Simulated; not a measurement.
# SrO (Fm-3m): V_Sr, q = +1

Aim: the structure, spin and electronic states of V_Sr in SrO (Fm-3m) with charge +1. The model is a cell of 64 host atoms with 1 Sr taken out.

Calculated with an electronic-structure code; plane-wave PAW DFT, r2SCAN; relaxation and single points of a defect supercell at fixed charge in a uniform background.

### Step 1. Starting point

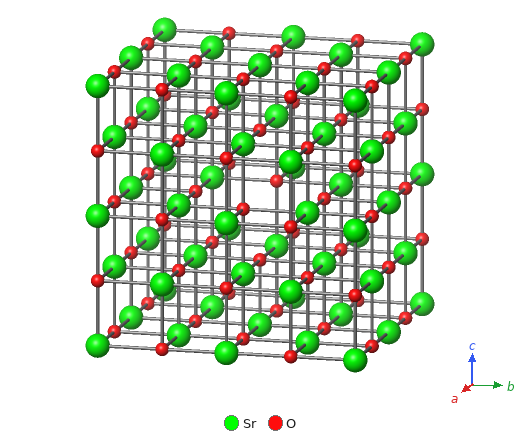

The starting structure, seen slightly off an axis (strontium green, oxygen red). Some periodic images of atoms are drawn too.

The cell holds 63 atoms: 31 Sr and 32 O. Cell: a = 10.321 Å, b = 10.321 Å, c = 10.321 Å, α = 90.0°, β = 90.0°, γ = 90.0°. It derives from SrO (space group Fm-3m). Nearest the centre at fractional (0.250, 0.500, 0.500): O16 at 2.58 Å, O30 at 2.58 Å, O31 at 2.58 Å, O23 at 2.58 Å, O28 at 2.58 Å, O60 at 2.58 Å, Sr10 at 3.65 Å, Sr4 at 3.65 Å. The cell carries charge +1.

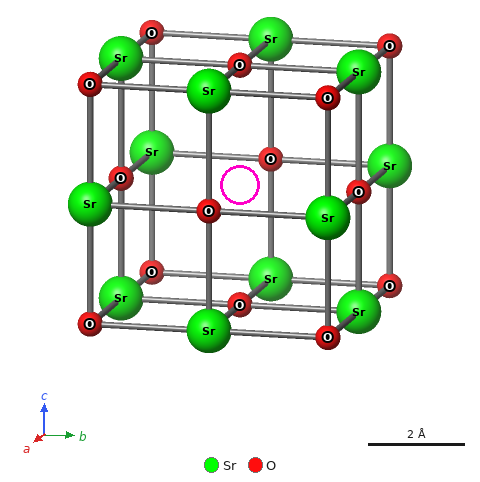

The atoms within 5 Å of the centre. A ring marks the centre wherever it is empty.

Structure file:

```xyz
63
Lattice="10.3205 0.0000 0.0000 0.0000 10.3205 0.0000 0.0000 0.0000 10.3205" Properties=species:S:1:pos:R:3 pbc="T T T"
Sr    0.0000    0.0000    2.5801
Sr    0.0000    2.5801    0.0000
Sr    2.5801    0.0000    0.0000
Sr    2.5801    2.5801    2.5801
O     0.0000    0.0000    0.0000
O     0.0000    2.5801    2.5801
O     2.5801    0.0000    2.5801
O     2.5801    2.5801    0.0000
Sr    0.0000    0.0000    7.7404
Sr    0.0000    2.5801    5.1603
Sr    2.5801    0.0000    5.1603
Sr    2.5801    2.5801    7.7404
O     0.0000    0.0000    5.1603
O     0.0000    2.5801    7.7404
O     2.5801    0.0000    7.7404
O     2.5801    2.5801    5.1603
Sr    0.0000    5.1603    2.5801
Sr    0.0000    7.7404    0.0000
Sr    2.5801    5.1603    0.0000
Sr    2.5801    7.7404    2.5801
O     0.0000    5.1603    0.0000
O     0.0000    7.7404    2.5801
O     2.5801    5.1603    2.5801
O     2.5801    7.7404    0.0000
Sr    0.0000    5.1603    7.7404
Sr    0.0000    7.7404    5.1603
Sr    2.5801    7.7404    7.7404
O     0.0000    5.1603    5.1603
O     0.0000    7.7404    7.7404
O     2.5801    5.1603    7.7404
O     2.5801    7.7404    5.1603
Sr    5.1603    0.0000    2.5801
Sr    5.1603    2.5801    0.0000
Sr    7.7404    0.0000    0.0000
Sr    7.7404    2.5801    2.5801
O     5.1603    0.0000    0.0000
O     5.1603    2.5801    2.5801
O     7.7404    0.0000    2.5801
O     7.7404    2.5801    0.0000
Sr    5.1603    0.0000    7.7404
Sr    5.1603    2.5801    5.1603
Sr    7.7404    0.0000    5.1603
Sr    7.7404    2.5801    7.7404
O     5.1603    0.0000    5.1603
O     5.1603    2.5801    7.7404
O     7.7404    0.0000    7.7404
O     7.7404    2.5801    5.1603
Sr    5.1603    5.1603    2.5801
Sr    5.1603    7.7404    0.0000
Sr    7.7404    5.1603    0.0000
Sr    7.7404    7.7404    2.5801
O     5.1603    5.1603    0.0000
O     5.1603    7.7404    2.5801
O     7.7404    5.1603    2.5801
O     7.7404    7.7404    0.0000
Sr    5.1603    5.1603    7.7404
Sr    5.1603    7.7404    5.1603
Sr    7.7404    5.1603    5.1603
Sr    7.7404    7.7404    7.7404
O     5.1603    5.1603    5.1603
O     5.1603    7.7404    7.7404
O     7.7404    5.1603    7.7404
O     7.7404    7.7404    5.1603
```

The host's dielectric constants go in as inputs: 3.86 for the electrons alone, 21.43 with the ions, computed on the host (DFPT, PBEsol, on the r2SCAN cell), and a cell off the functional's own equilibrium shifts the ionic part.

The cell's shortest repeat is 10.3 Å.

The run is spin-polarised, with the moment locked to 1 μB.

### Step 2. Relaxing the atoms, r2SCAN

Each atom starts 0.05 Å or so off its site in a random direction: a symmetric start keeps its symmetry, and would miss off-centre moves and Jahn–Teller distortions. Forces are taken at one point at (¼, ¼, ¼). The cell holds 1 electron fewer than the neutral one, with a uniform background that keeps it neutral on the whole. The electron count is odd, so at least one spin is unpaired; this run locks the moment at 1 μB.

qp1_M1.relax/input.yaml

```yaml
crystal:
  lattice:
    - [5.16027195, 0.0, 0.0]
    - [0.0, 5.16027195, 0.0]
    - [0.0, 0.0, 5.16027195]
  atoms:
    - { symbol: Sr, position: [0.0, 0.0, 0.5] }
    - { symbol: Sr, position: [0.0, 0.5, 0.0] }
    - { symbol: Sr, position: [0.5, 0.0, 0.0] }
    - { symbol: Sr, position: [0.5, 0.5, 0.5] }
    - { symbol: O, position: [0.0, 0.0, 0.0] }
    - { symbol: O, position: [0.0, 0.5, 0.5] }
    - { symbol: O, position: [0.5, 0.0, 0.5] }
    - { symbol: O, position: [0.5, 0.5, 0.0] }
  supercell: [2, 2, 2]
  defects: [{ vacancy: 26 }]
total_charge: 1
basis:
  ecutwfc: 500
  xc_grid: 2
hamiltonian:
  xc: r2scan
  pseudopotentials: { kind: paw, paw: { folder: soft_1 } }
kpoints:
  mp_grid: { grid: [1, 1, 1], shift: [0.25, 0.25, 0.25] }
magnetization:
  spin_polarized: true
  initial_magnetization: 1
  spin_locking: { lock_magnetization: hard }
scf:
  occupations: { method: fixed }
  max_iter: 100
output:
  forces: true
  charged_corrections: { epsilon: 3.86, static_epsilon: 21.43 }
relax:
  f_tol: 0.02
  max_steps: 80
  random_displacement: { amplitude: 0.05, seed: 6029 }
checkpoint:
  write: "../qp1_M1.relax.run"
  compress: false
  write_wavefunctions: true
  write_every: 100000
```

The run is started by

```console
> dft run input.yaml --threads 4 --pin off --max-ram 15073MiB --backend cpu --events-out ev --progress --plain --runs-dir out
```

Numbers of over 12 decimals in the logs are rounded to 6 here.

The log of the run:

```text
[... repeated set-up lines and file paths are left out, and long positions are rounded to six places ...]
Warning: This run holds its total moment fixed (magnetization.spin_locking.lock_magnetization: hard) and mixes its density by anderson or broyden (scf.mixing.algorithm, typed or taken by auto). [...]
Engine: dft, aarch64-unknown-linux-gnu
Pseudopotentials: kind: paw
Pseudopotential: Sr, paw, valence charge 10, recommended cutoff 500 eV (meta_gga), soft_1/Sr.paw
Pseudopotential: O, paw, valence charge 6, recommended cutoff 500 eV (meta_gga), soft_1/O.paw
Functional definition: r2SCAN
  parameter k0 = 0.174
  parameter k1 = 0.065
  parameter a1 = 4.9479
  exchange = r2scan_x(k0 = k0, k1 = k1, a1 = a1)
  correlation = r2scan_c
Crystal: 63 atoms, lattice volume = 1099.279 Å³
Basis set: ecut = 500 eV, 28017 PW (Γ), exchange–correlation on 160×160×160 points (8 copies of the dense FFT grid, shifted against one another)
Bands: 314, of which v1, the nominal top of the filled ones, is band 251 counted from 1 (250 counted from 0)
Symmetry: 1 space group operations
k-points: 1
Non-local potential: Sr, projectors of the file, l = 0: 3, l = 1: 2, l = 2: 2
Non-local potential: O, projectors of the file, l = 0: 2, l = 1: 2, l = 2: 1
PAW form: soft (Blöchl's): semilocal exchange-correlation on the pseudo side does not see the compensation charge
PAW frozen core: Sr, regenerated for the run's functional (the file was generated under x = pbe(κ = 0.804, μ = 0.219515), c = pbe(β = 0.066725))
PAW frozen core: O, regenerated for the run's functional (the file was generated under x = pbe(κ = 0.804, μ = 0.219515), c = pbe(β = 0.066725))
PAW one-centre angular grid: Sr, 302 points (default); XC on 160 Gauss nodes
PAW one-centre angular grid: O, 302 points (default); XC on 160 Gauss nodes
Initial density: superposition of atomic densities (chi_scale 0.1, normalization cell, long waves kept (reshape's long-wave potential 0.33 eV rms))
Starting moments: Σ|m| = 1 μB on 63 of 63 sites
Initial wavefunctions: pseudopotential atomic-orbital guess
Functional: x = r2scan, c = r2scan; τ floored in thin density (d = 2e-4 eV/Å³)
SCF iter   1: F=—  HF=-128514.970579 eV  |F-HF|=—  |Δ(HF+E_count)|=         —  Δρ=4.18e-2 (↑3.86e-2 ↓4.18e-2)  dr2=7.34e1  dr2_τ=6.89e-1  dr2_m=1.94e-1  M=1.000 μB ∫|m|=1.105 μB  β_m=1.20  ethr=3.10e-3  ⟨swp⟩=7.0  Hψ=2382  notcnv=0  defer=118
preconditioner: auto → Resta (q_TF=auto, 2.393 Å⁻¹)  ε∞=3.2  [insulator: Δε(μ)=0.035 eV  Ē_g=15.709 eV  n_scr=250 (ndim 8)  ℏωp=23.5 eV  f_vac=0.002  ε∞_Penn≈3.2]
spin=Collinear: Resta preconditioning applied to the charge; magnetization (m = ρ↑ − ρ↓) channel mixes plain (no charge-response kernel on spin).
SCF iter   2: F=—  HF=-128507.887589 eV  |F-HF|=—  |Δ(HF+E_count)|=    7.08e0  Δρ=2.40e-2 (↑2.19e-2 ↓2.40e-2)  dr2=3.11e1  dr2_τ=4.20e-1  dr2_m=9.61e-2  M=1.000 μB ∫|m|=1.233 μB  β_m=1.20  ethr=3.10e-3  ⟨swp⟩=3.0  Hψ=1098  notcnv=0  defer=123  κ⁻¹=1.0e0(r=1)
SCF iter   3: F=—  HF=-128508.519669 eV  |F-HF|=—  |Δ(HF+E_count)|=   6.32e-1  Δρ=2.25e-2 (↑1.71e-2 ↓2.25e-2)  dr2=2.09e1  dr2_τ=3.54e-1  dr2_m=3.58e-1  M=1.000 μB ∫|m|=1.252 μB  β_m=1.20  ethr=3.10e-3  ⟨swp⟩=2.5  Hψ=1118  notcnv=0  defer=122  κ⁻¹=3.0e-1(r=2)
SCF iter   4: F=—  HF=-128507.942061 eV  |F-HF|=—  |Δ(HF+E_count)|=   5.78e-1  Δρ=1.62e-2 (↑1.44e-2 ↓1.62e-2)  dr2=1.12e1  dr2_τ=1.28e-1  dr2_m=4.47e-1  M=1.000 μB ∫|m|=2.753 μB  β_m=1.20  ethr=3.10e-3  ⟨swp⟩=2.0  Hψ=734  notcnv=0  defer=123  κ⁻¹=1.0e-1(r=3)
SCF iter   5: F=—  HF=-128508.055215 eV  |F-HF|=—  |Δ(HF+E_count)|=   1.13e-1  Δρ=1.33e-2 (↑1.33e-2 ↓1.17e-2)  dr2=9.69e0  dr2_τ=8.15e-2  dr2_m=8.28e-2  M=1.000 μB ∫|m|=1.770 μB  β_m=1.20  ethr=2.24e-3  ⟨swp⟩=2.0  Hψ=676  notcnv=0  defer=121  κ⁻¹=1.5e-2(r=4)
SCF iter   6: F=—  HF=-128508.594233 eV  |F-HF|=—  |Δ(HF+E_count)|=   5.39e-1  Δρ=1.32e-2 (↑1.32e-2 ↓1.02e-2)  dr2=6.31e0  dr2_τ=9.53e-2  dr2_m=4.20e-1  M=1.000 μB ∫|m|=2.931 μB  β_m=1.20  ethr=1.93e-3  ⟨swp⟩=2.5  Hψ=705  notcnv=0  defer=122  κ⁻¹=1.3e-2(r=5)
SCF iter   7: F=—  HF=-128508.636158 eV  |F-HF|=—  |Δ(HF+E_count)|=   4.19e-2  Δρ=9.98e-3 (↑8.82e-3 ↓9.98e-3)  dr2=4.34e0  dr2_τ=5.24e-2  dr2_m=2.07e-1  M=1.000 μB ∫|m|=3.076 μB  β_m=1.20  ethr=1.26e-3  ⟨swp⟩=2.0  Hψ=910  notcnv=0  defer=122  κ⁻¹=9.4e-3(r=6)
SCF iter   8: F=—  HF=-128508.569265 eV  |F-HF|=—  |Δ(HF+E_count)|=   6.69e-2  Δρ=8.16e-3 (↑6.35e-3 ↓8.16e-3)  dr2=2.39e0  dr2_τ=3.02e-2  dr2_m=1.54e-1  M=1.000 μB ∫|m|=3.101 μB  β_m=1.20  ethr=8.66e-4  ⟨swp⟩=2.0  Hψ=732  notcnv=0  defer=123  κ⁻¹=1.9e-3(r=7)
SCF iter   9: F=—  HF=-128508.652580 eV  |F-HF|=—  |Δ(HF+E_count)|=   8.33e-2  Δρ=1.28e-2 (↑1.28e-2 ↓5.76e-3)  dr2=3.68e0  dr2_τ=4.96e-2  dr2_m=4.89e-1  M=1.000 μB ∫|m|=3.319 μB  β_m=1.20  ethr=4.78e-4  ⟨swp⟩=3.0  Hψ=1038  notcnv=0  defer=123  κ⁻¹=1.3e-3(r=8)
SCF iter  10: F=—  HF=-128508.673755 eV  |F-HF|=—  |Δ(HF+E_count)|=   2.12e-2  Δρ=1.21e-2 (↑1.21e-2 ↓5.40e-3)  dr2=3.39e0  dr2_τ=4.45e-2  dr2_m=4.22e-1  M=1.000 μB ∫|m|=3.342 μB  β_m=1.20  ethr=4.78e-4  ⟨swp⟩=1.0  Hψ=590  notcnv=0  defer=121  κ⁻¹=1.7e-4(r=8)
SCF iter  11: F=—  HF=-128508.684705 eV  |F-HF|=—  |Δ(HF+E_count)|=   1.10e-2  Δρ=1.03e-2 (↑1.03e-2 ↓5.49e-3)  dr2=2.75e0  dr2_τ=3.45e-2  dr2_m=3.17e-1  M=1.000 μB ∫|m|=3.317 μB  β_m=1.20  ethr=4.78e-4  ⟨swp⟩=1.5  Hψ=605  notcnv=0  defer=121  κ⁻¹=3.5e-4(r=8)
SCF iter  12: F=—  HF=-128508.677116 eV  |F-HF|=—  |Δ(HF+E_count)|=   7.59e-3  Δρ=8.56e-3 (↑8.56e-3 ↓7.31e-3)  dr2=2.46e0  dr2_τ=3.18e-2  dr2_m=2.85e-1  M=1.000 μB ∫|m|=3.330 μB  β_m=1.20  ethr=4.78e-4  ⟨swp⟩=2.5  Hψ=770  notcnv=0  defer=123  κ⁻¹=5.9e-4(r=8)
SCF iter  13: F=—  HF=-128508.617478 eV  |F-HF|=—  |Δ(HF+E_count)|=   5.96e-2  Δρ=9.56e-3 (↑9.56e-3 ↓5.10e-3)  dr2=2.20e0  dr2_τ=2.84e-2  dr2_m=3.00e-1  M=1.000 μB ∫|m|=3.346 μB  β_m=1.20  ethr=4.78e-4  ⟨swp⟩=1.0  Hψ=510  notcnv=0  defer=118  κ⁻¹=7.0e-4(r=8)
SCF iter  14: F=—  HF=-128508.729364 eV  |F-HF|=—  |Δ(HF+E_count)|=   1.12e-1  Δρ=1.16e-2 (↑1.16e-2 ↓6.11e-3)  dr2=3.73e0  dr2_τ=4.25e-2  dr2_m=3.26e-1  M=1.000 μB ∫|m|=3.436 μB  β_m=1.20  ethr=4.40e-4  ⟨swp⟩=3.5  Hψ=935  notcnv=0  defer=122  κ⁻¹=6.1e-4(r=8)
SCF iter  15: F=—  HF=-128508.609771 eV  |F-HF|=—  |Δ(HF+E_count)|=   1.20e-1  Δρ=6.92e-3 (↑6.92e-3 ↓2.00e-3)  dr2=7.87e-1  dr2_τ=1.34e-2  dr2_m=1.22e-1  M=1.000 μB ∫|m|=3.318 μB  β_m=1.20  ethr=4.40e-4  ⟨swp⟩=2.5  Hψ=1085  notcnv=0  defer=123  κ⁻¹=4.9e-4(r=8)
[...]
SCF iter   9: F=—  HF=-128510.033441 eV  |F-HF|=—  |Δ(HF+E_count)|=   7.23e-7  Δρ=2.00e-5 (↑1.99e-5 ↓2.00e-5)  dr2=1.47e-5  dr2_τ=2.45e-7  dr2_m=1.68e-6  M=1.000 μB ∫|m|=3.391 μB  β_m=1.20  ethr=9.94e-9  ⟨swp⟩=1.5  Hψ=533  notcnv=0  defer=118  κ⁻¹=9.7e-5(r=8)
SCF iter  10: F=—  HF=-128510.033442 eV  |F-HF|=—  |Δ(HF+E_count)|=   8.07e-7  Δρ=2.27e-5 (↑2.27e-5 ↓7.34e-6)  dr2=1.08e-5  dr2_τ=1.42e-7  dr2_m=1.26e-6  M=1.000 μB ∫|m|=3.391 μB  β_m=1.20  ethr=2.93e-9  ⟨swp⟩=2.0  Hψ=756  notcnv=0  defer=118  κ⁻¹=6.2e-4(r=8)
SCF iter  11: F=—  HF=-128510.033442 eV  |F-HF|=—  |Δ(HF+E_count)|=   7.08e-8  Δρ=8.37e-6 (↑8.37e-6 ↓3.83e-6)  dr2=1.19e-6  dr2_τ=2.45e-8  dr2_m=1.75e-7  M=1.000 μB ∫|m|=3.391 μB  β_m=1.20  ethr=2.15e-9  ⟨swp⟩=1.5  Hψ=597  notcnv=0  defer=118  κ⁻¹=5.4e-4(r=8)
SCF iter  12: F=—  HF=-128510.033442 eV  |F-HF|=—  |Δ(HF+E_count)|=   1.08e-7  Δρ=3.43e-6 (↑3.06e-6 ↓3.43e-6)  dr2=2.59e-7  dr2_τ=5.61e-9  dr2_m=2.25e-8  M=1.000 μB ∫|m|=3.391 μB  β_m=1.20  ethr=2.37e-10  ⟨swp⟩=1.5  Hψ=543  notcnv=0  defer=118  κ⁻¹=1.7e-4(r=8)
SCF iter  13: F=—  HF=-128510.033442 eV  |F-HF|=—  |Δ(HF+E_count)|=   5.06e-8  Δρ=2.22e-6 (↑2.22e-6 ↓1.78e-6)  dr2=8.10e-8  dr2_τ=1.91e-9  dr2_m=4.20e-9  M=1.000 μB ∫|m|=3.391 μB  β_m=1.20  ethr=2.00e-11  ⟨swp⟩=3.0  Hψ=1863  notcnv=0  κ⁻¹=7.6e-5(r=8)
SCF iter  14: F=-128510.033442 eV  HF=-128510.033442 eV  |F-HF|=1.98e-8  |Δ(HF+E_count)|=   2.45e-8  Δρ=1.48e-6 (↑1.48e-6 ↓1.32e-6)  dr2=3.28e-8  dr2_τ=1.07e-9  dr2_m=1.82e-9  M=1.000 μB ∫|m|=3.391 μB  ethr=1.62e-11  ⟨swp⟩=3.0  Hψ=1510  notcnv=0
SCF 6 converged in 14 iterations: F = -128510.033442 eV  dr2 = 3.28e-8
relax step   6: F+E_penalty+E_count = -128510.03344201 eV  Δ(F+E_penalty+E_count) = -4.204e-4 eV  max|allowed force component| = 3.936e-3 eV/Å  Δτ_max = 0.0044 Å  (14 SCF iters, accepted)
NSCF: frozen V_eff on 1 k-points
the band table was solved once a step of the walk had ended and its energy, with any forces and stress, was formed, with the checks that follow a solve (3210 applications of the Hamiltonian). They found nothing against the state; [...]
iter 1 solved again at ethr=6.60e-12 eV; its pass at ethr=3.10e-3 eV (dr2=3.30e-8 eV) is discarded
SCF iter   1: F=—  HF=-128510.033442 eV  |F-HF|=—  |Δ(HF+E_count)|=         —  Δρ=1.48e-6 (↑1.48e-6 ↓1.32e-6)  dr2=3.29e-8  dr2_τ=1.07e-9  dr2_m=1.82e-9  M=1.000 μB ∫|m|=3.391 μB  β_m=1.20  ethr=6.60e-12  ⟨swp⟩=3.0  Hψ=2223  notcnv=0
SCF iter   2: F=-128510.033442 eV  HF=-128510.033442 eV  |F-HF|=1.34e-8  |Δ(HF+E_count)|=   1.25e-8  Δρ=1.00e-6 (↑1.00e-6 ↓9.51e-7)  dr2=1.61e-8  dr2_τ=4.97e-10  dr2_m=4.45e-10  M=1.000 μB ∫|m|=3.391 μB  ethr=6.57e-12  ⟨swp⟩=3.0  Hψ=1174  notcnv=0
SCF 7 converged in 2 iterations: F = -128510.033442 eV  dr2 = 1.61e-8
NSCF: frozen V_eff on 1 k-points
the band table was solved once a step of the walk had ended and its energy, with any forces and stress, was formed, with the checks that follow a solve (2063 applications of the Hamiltonian). They found nothing against the state; [...]
SCF converged after 2 iterations
Stability not checked: this state was not tested for a lower state beside it, because the mixer in use, unlike msr1, does not test its closes by its own steps (another_mixer; see scf.mixing.algorithm and scf.lower_state_search)
Magnetization: 1.0000 μB (251.0000 up, 250.0000 down)
Absolute magnetization: 3.3860 μB (∫|ρ↑−ρ↓|, with the PAW one-centre terms)
Spin contamination: 1.0176 ħ² per cell (⟨S²⟩ above its minimum at these occupations)
Per-site moments (μB) at R_I (Å): [(0.000593622, 1.059426), (0.000954709, 1.061246), (0.000177914, 1.058234), [... 60 left out ...]
Free energy (F): -128510.033442 eV
Harris-Foulkes:  -128510.033442 eV  (|F-HF|=1.34e-8)
Internal energy: -128510.033442 eV  (E = F + TS)
E sigma→0 (E₀):  -128510.033442 eV
Fermi energy:    7.002585 (↑ 6.966035, ↓ 7.009305) eV
--- Per-component energies (eV) ---
  E_band       = -2398.958532
  E_kinetic    = 12717.165193
  E_local      = -28979.562132  (includes V_loc(G=0)·N_el)
  E_nonlocal   = 8863.215756
  E_hartree    = 7952.577253
  E_xc         = -7435.916845
  E_vxc        = -8631.971815  (∫ρ·V_xc dr)
  E_paw        = -89326.811203  (= ΣΔE_a)
  E_vpaw       = -2770.231252  (= ΣTr[D̂ρ^β])
  E_aug_tail   = 0.008661  (compensation charges beyond the density's cutoff)
  E_vtau       = 497.262639  (kinetic-family band-sum trace: ∫τ·v_τ [+ j·A + Jᵃ·Aᵃ] dr)
  E_ewald      = -32295.160886
  E_core_change = -5.549238  (= ΣΔE_core)
  E_smearing   = -0.000000  (= −TS)
  E_closure    = 0.000000  (closes the sum)
  E_deformation_potential = 18.090653  (in the stress; not in F)
  Σ components = -128510.033442   (vs F -128510.033442, Δ=0.00e0)
--- Forces (eV/Å), atoms counted from 1 ---
  atom   1  Sr    -0.00376393     0.00081620     0.00055302
  atom   2  Sr    -0.00418853    -0.00130415     0.00101333
  [... 1 atom left out ...]
  atom   4  Sr    -0.00198507    -0.00272821    -0.00102968
  [... 5 atoms left out ...]
  atom  10  Sr    -0.00178691    -0.00235463    -0.00356683
  [... 5 atoms left out ...]
  atom  16  O     -0.00057173     0.00280123    -0.00142760
  [... 3 atoms left out ...]
  atom  20  Sr     0.00203169     0.00131746    -0.00168471
  [... 2 atoms left out ...]
  atom  23  O      0.00069470     0.00086514    -0.00490364
  [... 3 atoms left out ...]
  atom  27  Sr    -0.00166140     0.00212374    -0.00054548
  atom  28  O      0.00225566    -0.00029928    -0.00241430
  [... 1 atom left out ...]
  atom  30  O      0.00054858    -0.00049570     0.00038143
  atom  31  O     -0.00085875    -0.00194507    -0.00299659
  [... 28 atoms left out ...]
  atom  60  O     -0.00189398     0.00085381    -0.00320282
  [... 3 atoms left out ...]
  max |Σ_I F_I| component: 9.71e-2 eV/Å
--- Charged-cell corrections in eV (Makov–Payne, q = +1.000 e, ε = 21.430) ---
  F (periodic)     = -128510.033442  (uncorrected; the corrections below are reported, never added to it)
  E_corr1          = +0.092364  (monopole, q²α_M/2εL)
  F Makov-Payne    = -128509.941078  (F + E_corr1; no measured alignment; for a localised charge, not one spread in a band: unchecked)
  no potential alignment in this run, which stands beside a crystal: run the host's input off dft write-host-input, and read the two finished runs by dft place-levels (neither reads a slab, a wire or a sheet, whose cell leaves a vacuum)
--- Band table (eV) ---
  k-point 0 ↑: bands = ["-26.1931", "-26.1643", "-26.1632", "-26.1504", [... 306 left out ...] "15.1551", "15.2394", "15.2426", "15.3341"]
  k-point 0 ↓: bands = ["-26.1945", "-26.1660", "-26.1651", "-26.1524", [... 306 left out ...] "15.1542", "15.2439", "15.2456", "15.3354"]
--- Relaxed structure (6 steps of the walk, 5 accepted, 0 SCFs on fresh bases) ---
  F+E_penalty+E_count = -128510.03344201 eV   max|allowed force component| = 3.936e-3 eV/Å
  atoms:
    - { symbol: Sr, position: [0.000380, -0.000330, 0.249898] }
    - { symbol: Sr, position: [0.000544, 0.250607, -0.001351] }
    [... 1 atom left out ...]
    - { symbol: Sr, position: [0.249545, 0.251863, 0.251088] }
    [... 5 atoms left out ...]
    - { symbol: Sr, position: [0.001694, 0.251740, 0.498529] }
    [... 5 atoms left out ...]
    - { symbol: O, position: [0.249232, 0.229685, 0.498117] }
    [... 3 atoms left out ...]
    - { symbol: Sr, position: [0.249533, 0.747173, 0.251833] }
    [... 2 atoms left out ...]
    - { symbol: O, position: [0.248810, 0.498878, 0.229274] }
    [... 3 atoms left out ...]
    - { symbol: Sr, position: [0.249957, 0.747794, 0.747085] }
    - { symbol: O, position: [-0.020313, 0.499292, 0.498121] }
    [... 1 atom left out ...]
    - { symbol: O, position: [0.250690, 0.500760, 0.769039] }
    - { symbol: O, position: [0.250312, 0.769919, 0.500128] }
    [... 28 atoms left out ...]
    - { symbol: O, position: [0.519909, 0.500336, 0.500139] }
    [... 3 atoms left out ...]
```

Elapsed: 13 min, on 4 threads of Arm Neoverse V2, shared host; peak memory 4.9 GiB.

[end of part 1 of 2]

[Logs are printed without paths, hosts, clocks, repeated set-up lines and the standing remarks that a program may print on its own settings, such as how far it seeks lower states.]

[Hosts, paths, dates, database ids (printed as entryN), source tags and the programs' standing remarks are cut or masked in the printed files.]

[A defect's name tells the site on which it was built; relaxed atoms can leave that site.]

[For some hosts the program warned that the k-mesh of the response run may be too coarse for force constants and the static dielectric constant; such warnings are not shown here.]
